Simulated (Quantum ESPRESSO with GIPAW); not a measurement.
# Chemical-shift anisotropy of ¹⁹F in NaMgF₃

NaMgF₃ in the cubic space group Pm3̄m. Shieldings were computed by the GIPAW method with PBE in Quantum ESPRESSO, after atoms and cell had been relaxed. Shifts (zero: CFCl₃) follow from the shieldings by a line fitted to 7 measured values of other solids, which scatter about it by 6.5 ppm. The plot shows what the F site would give in a powder that doesn't spin, from the shielding tensor alone; couplings to other nuclei are left out, and 0.86 ppm of broadening is added. The tensor is scaled by the slope of the line, as the shift is.

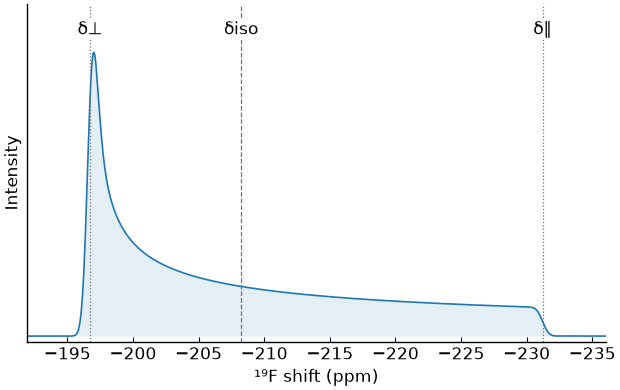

Each F atom has two Mg and four Na at 1.98 to 2.80 Å. Two of the three principal shifts coincide, so the pattern has one high edge at δ⊥ = −196.7 ppm, where the field lies across the unique axis, and runs out at δ∥ = −231.2 ppm, where it lies along it. Far more crystallites have the axis across the field than along it, which is why the edge at δ⊥ is the high one. The span is 34.5 ppm. Fast spinning at the magic angle would gather all this into one line at the mean, −208.2 ppm. The structure is taken as given: this run doesn't tell whether it is the form that the compound takes at room conditions.

Measured cost of this study's runs, whether or not they are used above (PBE, NaMgF3, 5 atoms, k-mesh 4×4×4, cutoff 75 Ry), all on 2 MPI ranks of Arm Neoverse N1, shared host:

| program | run | wall time |
| --- | --- | --- |
| Quantum ESPRESSO's pw.x | SCF | 34 s |
| Quantum ESPRESSO's gipaw.x | NMR shieldings | 5.7 min |

Each time is that of one step. Some steps read the files of earlier runs, which need not all be listed here.

[This study's Quantum ESPRESSO runs used a patched development version (8.0dev).]
